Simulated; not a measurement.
# CH4 (triplet): a spread of methods, bases and active spaces at distance H1–H2 along a hydrogen transfer = 1.189 Å

Aim: run CH4 (triplet) at one geometry under a spread of methods, basis sets, frozen cores, active spaces and options, and see what each costs and gives.

Method: the settings change from run to run; program: unnamed code, Gaussian basis.

## Step 1: The geometry

The geometry derives from fragments relaxed apart (PBE0/def2-TZVP) and kept rigid, so it is no stationary point. A hydrogen atom is moved between rigid fragments.

5 atoms, charge 0, spin multiplicity 3.

Atoms are counted from 1 here; the program's logs count them from 0.

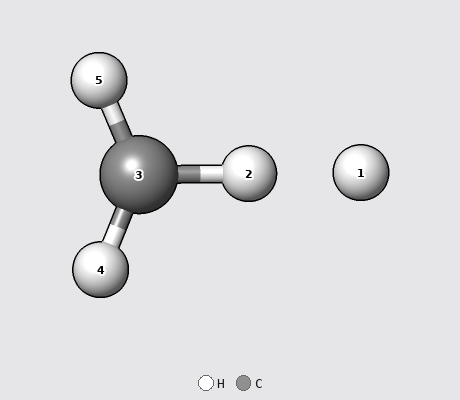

The geometry (hydrogen white, carbon grey); atoms are numbered from 1 in the order of the file.

## Step 2: MP2 on ROHF/def2-SVP

The input, in.yaml:

```yaml
crystal:
  periodic: [false, false, false]
  atoms:
    - {symbol: H, position_ang: [-2.184110, 0.000000, 0.000000]}
    - {symbol: H, position_ang: [-0.995110, 0.000000, 0.000000]}
    - {symbol: C, position_ang: [0.168890, 0.000000, 0.000000]}
    - {symbol: H, position_ang: [0.583358, 0.000000, 0.996161]}
    - {symbol: H, position_ang: [0.583358, 0.000000, -0.996161]}
basis:
  gaussian: {orbitals: def2-SVP}
magnetization: {spin_polarized: false, initial_magnetization: 2}
correlation: {method: mp2, electrons: valence}
output: {forces: true}
```

On the command line:

```
dft run in.yaml --threads 1 --pin off --events-out ev --progress --plain --max-ram 2393MiB
```

Standard output:

```text
Functional definition: HF
  name "HF"
  cite "Fock, Z. Phys. 61, 126 (1930) doi:10.1007/BF01340294"
  parent pbe
  exchange = exact_x
  correlation = 0
358 factors; integrals over basis functions are off by at most 1.5e-3 eV
mean field evaluation 1: about -1087.4804 eV, gradient 1.2e1 eV
mean field evaluation 2: about -1087.4805 eV, gradient 1.2e1 eV
mean field evaluation 4: about -1088.3527 eV, gradient 2.0e0 eV
mean field evaluation 8: about -1088.3915 eV, gradient 1.2e-4 eV
mean field -1088.39152381 eV, -39.9976507619 hartree, gradient 2.2e-6 eV, S^2 2.000000; 0 other end points of the search recorded, 0 dependent functions left out
mean field evaluation 16: about -1088.5924 eV, gradient 1.7e0 eV
1 core orbitals not correlated: weight in the atoms' cores, before any rotation towards them, 1.000 or more for the frozen orbitals, at most 0.000 for the correlated occupied ones
reference -1088.39152381 eV, -39.9976507619 hartree; 5, 3 occupied and 28, 30 virtual orbitals, 358 factors
second order -3.68587477 eV of doubles, -0.12126402 eV of singles
the calculation of the forces begins
Total energy: -1092.19866260 eV, -40.1375605318 hartree
Atom 0 at    -2.184110     0.000000     0.000000 Å, force    -0.758410     0.000000     0.000000 eV/Å
Atom 1 at    -0.995110     0.000000     0.000000 Å, force     1.547915    -0.000000     0.000000 eV/Å
Atom 2 at     0.168890     0.000000     0.000000 Å, force    -2.413017    -0.000000    -0.000000 eV/Å
Atom 3 at     0.583358     0.000000     0.996161 Å, force     0.811756    -0.000000    -0.050084 eV/Å
Atom 4 at     0.583358     0.000000    -0.996161 Å, force     0.811756     0.000000     0.050084 eV/Å
Dipole moment:     0.074450    -0.000000    -0.000000 e Å
```

It took 0.21 s on 1 thread of Intel Xeon Platinum 8488C, shared host.

## Step 3: CISD/def2-mTZVP

in.yaml, as its differences from that of step 2:

```diff
@@ -9,5 +9,4 @@
 basis:
-  gaussian: {orbitals: def2-SVP}
+  gaussian: {orbitals: def2-mTZVP}
 magnetization: {spin_polarized: false, initial_magnetization: 2}
-correlation: {method: mp2, electrons: valence}
-output: {forces: true}
+correlation: {active_space: {ras: {orbitals: [3, 2, 25], electrons: 8, max_holes: 2, max_particles: 2}, fixed_orbitals: true}}
```

Same command.

Standard output:

```text
Functional definition: HF
  name "HF"
  cite "Fock, Z. Phys. 61, 126 (1930) doi:10.1007/BF01340294"
  parent pbe
  exchange = exact_x
  correlation = 0
321 factors; integrals over basis functions are off by at most 1.2e-3 eV
mean field evaluation 1: about -1088.2997 eV, gradient 1.4e1 eV
mean field evaluation 2: about -1088.3002 eV, gradient 1.4e1 eV
mean field evaluation 4: about -1089.3249 eV, gradient 2.5e0 eV
mean field evaluation 8: about -1089.3835 eV, gradient 4.1e-4 eV
mean field -1089.38349425 eV, -40.0341050032 hartree, gradient 1.7e-6 eV, S^2 2.000000; 0 other end points of the search recorded, 0 dependent functions left out
reference -1089.38349425 eV, -40.0341050032 hartree; 6, 4 occupied and 25, 27 virtual orbitals, 321 factors
state -1093.29061944 eV, -40.1776892056 hartree
Total energy: -1093.29061944 eV, -40.1776892056 hartree
```

Wall time 0.66 s (1 thread of Intel Xeon Platinum 8488C, shared host).

From the report: 14,342 determinants.

## Step 4: NEVPT2(2,4)/6-31G

in.yaml, as its differences from that of step 3:

```diff
@@ -9,4 +9,8 @@
 basis:
-  gaussian: {orbitals: def2-mTZVP}
+  gaussian: {orbitals: 6-31G}
 magnetization: {spin_polarized: false, initial_magnetization: 2}
-correlation: {active_space: {ras: {orbitals: [3, 2, 25], electrons: 8, max_holes: 2, max_particles: 2}, fixed_orbitals: true}}
+hamiltonian: {pseudopotentials: {relativity: scalar}}
+correlation: {method: sc_nevpt2, electrons: valence, active_space: {window: {electrons: 2, orbitals: 4}}}
+accuracy: high
+scf: {lower_state_search: off}
+output: {forces: true}
```

Launched as before.

Standard output, cut to the lines that bear on the results:

```text
Functional definition: HF
  name "HF"
  cite "Fock, Z. Phys. 61, 126 (1930) doi:10.1007/BF01340294"
  parent pbe
[...]
401 factors; integrals over basis functions are off by at most 2.2e-9 eV
[...]
mean field -1089.12719128 eV, -40.0246860425 hartree, gradient 2.8e-8 eV, S^2 2.000000; 0 other end points of the search recorded, 0 dependent functions left out
reference -1089.12719128 eV, -40.0246860425 hartree; 6, 4 occupied and 11, 13 virtual orbitals, 401 factors
state -1089.15326464 eV, -40.0256442209 hartree
state -1089.15326464 eV, -40.0256442209 hartree; corrected -1091.46825259 eV, -40.1107184589 hartree
[...]
Total energy: -1091.46825259 eV, -40.1107184589 hartree
Relativity: scalar
Atom 0 at    -2.184110     0.000000     0.000000 Å, force    -0.929286     0.000000    -0.000000 eV/Å
Atom 1 at    -0.995110     0.000000     0.000000 Å, force     1.896422    -0.000000     0.000000 eV/Å
Atom 2 at     0.168890     0.000000     0.000000 Å, force    -2.605934     0.000000    -0.000000 eV/Å
Atom 3 at     0.583358     0.000000     0.996161 Å, force     0.819399     0.000000    -0.215782 eV/Å
Atom 4 at     0.583358     0.000000    -0.996161 Å, force     0.819399    -0.000000     0.215782 eV/Å
Dipole moment:     0.071839     0.000000    -0.000000 e Å
Checks for a lower state left out: stability, starts, cluster_reference, orbital_swaps, neighbouring_geometries, increment
```

Wall time 0.27 s (1 thread of Intel Xeon Platinum 8488C, shared host).

From the report: 8 determinants; active occupations 1.00, 1.00, 0.00, 0.00.

## Step 5: CCSDT(Q) on UHF/def2-mTZVP

The input, in.yaml:

```yaml
crystal:
  periodic: [false, false, false]
  atoms:
    - {symbol: H, position_ang: [-2.184110, 0.000000, 0.000000]}
    - {symbol: H, position_ang: [-0.995110, 0.000000, 0.000000]}
    - {symbol: C, position_ang: [0.168890, 0.000000, 0.000000]}
    - {symbol: H, position_ang: [0.583358, 0.000000, 0.996161]}
    - {symbol: H, position_ang: [0.583358, 0.000000, -0.996161]}
basis:
  gaussian: {orbitals: def2-mTZVP}
magnetization: {spin_polarized: true, initial_magnetization: 2}
correlation: {method: ccsdt_q, electrons: all}
scf: {lower_state_search: off}
output: {forces: true}
```

Same command.

Standard output, cut to the lines that bear on the results:

```text
Functional definition: HF
  name "HF"
  cite "Fock, Z. Phys. 61, 126 (1930) doi:10.1007/BF01340294"
  parent pbe
[...]
537 factors; integrals over basis functions are off by at most 1.7e-7 eV
[...]
mean field -1089.63666120 eV, -40.0434087169 hartree, gradient 2.3e-6 eV, S^2 2.031694; 0 other end points of the search recorded, 0 dependent functions left out
reference -1089.63666120 eV, -40.0434087169 hartree; 6, 4 occupied and 25, 27 virtual orbitals, 537 factors
second order -3.64030710 eV of doubles, -0.00000000 eV of singles
cycle   1  -4.06429436 eV  change   -4.2e-1 eV  update   5.2e-2
[...]
cycle  13  -4.36975012 eV  change   -8.2e-7 eV  update   6.8e-7
perturbative correction -0.00166014 eV, -0.0000610090 hartree
[...]
Total energy: -1094.00807147 eV, -40.2040550811 hartree
Atom 0 at    -2.184110     0.000000     0.000000 Å, force    -0.856391     0.000000     0.000000 eV/Å
Atom 1 at    -0.995110     0.000000     0.000000 Å, force     1.494779    -0.000000     0.000000 eV/Å
Atom 2 at     0.168890     0.000000     0.000000 Å, force    -2.017338    -0.000000    -0.000000 eV/Å
Atom 3 at     0.583358     0.000000     0.996161 Å, force     0.689475    -0.000000    -0.247147 eV/Å
Atom 4 at     0.583358     0.000000    -0.996161 Å, force     0.689475     0.000000     0.247147 eV/Å
Dipole moment:     0.084363     0.000000    -0.000000 e Å
Checks for a lower state left out: starts, cluster_reference, orbital_swaps, neighbouring_geometries, increment
```

Run time: 54 s. Hardware: 1 thread of Intel Xeon Platinum 8488C, shared host; peak memory 1 GiB.

From the report: ⟨S²⟩ of the determinant 2.032 (pure triplet: 2.00); correlation -4.3714 eV; T1 0.011; largest double amplitude 0.04.

## Step 6: The runs in one table

| level | correlated | functions | energy (eV) | time |
| --- | --- | --- | --- | --- |
| MP2 on ROHF/def2-SVP | valence | 34 | -1092.1987 | 0.21 s |
| CISD/def2-mTZVP | outside noble gas | 31 | -1093.2906 | 0.66 s |
| NEVPT2(2,4)/6-31G (relativity set) | valence | 17 | -1091.4683 | 0.27 s |
| CCSDT(Q) on UHF/def2-mTZVP | all | 31 | -1094.0081 | 54 s |

## Step 7: What came out

| quantity | value |
| --- | --- |
| runs | 4 |
| quickest | MP2 on ROHF/def2-SVP, 0.21 s |
| slowest | CCSDT(Q) on UHF/def2-mTZVP, 54 s |

**Reading.** Total energies in different bases or with other cores can't be set against each other. CCSDT(Q) on UHF/def2-mTZVP took 257 times as long as MP2 on ROHF/def2-SVP.
